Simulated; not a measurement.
# Which axis? Three views of GaBO₃

GaBO₃, trigonal, space group R3̄c (No. 167); a = 4.545 Å and c = 13.973 Å. Cell and atoms were relaxed with LDA.

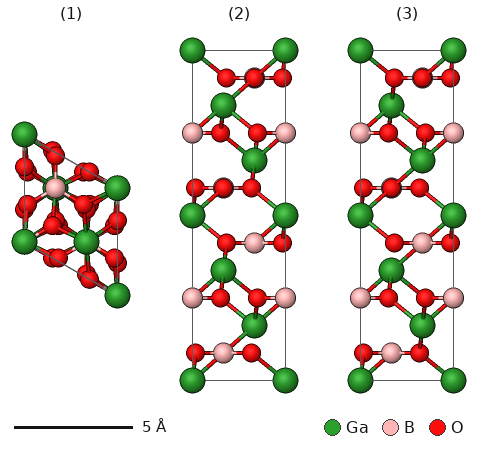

## Read from the plot

1. Which panel looks down c?

## Answers

1. Panel (1). Down c the outline of a hexagonal cell is a rhombus with angles of 60° and 120°, 4.54 Å on a side. The other two show rectangles of 3.94 by 13.97 Å, since a and b make an angle of 120° and so one of them is seen foreshortened.

Atoms that lie behind one another merge in such a view: the 50 balls drawn show at 30 places down a, 30 places down b and 28 places down c.

Whether GaBO₃ takes this structure at room conditions isn't tested here.

Measured cost: 21 s on 1 thread of AMD EPYC 9R45 (Zen 5), shared host (cell relaxation, LDA, GaBO3, 10 atoms, k-mesh 7×7×7, cutoff 420 eV).
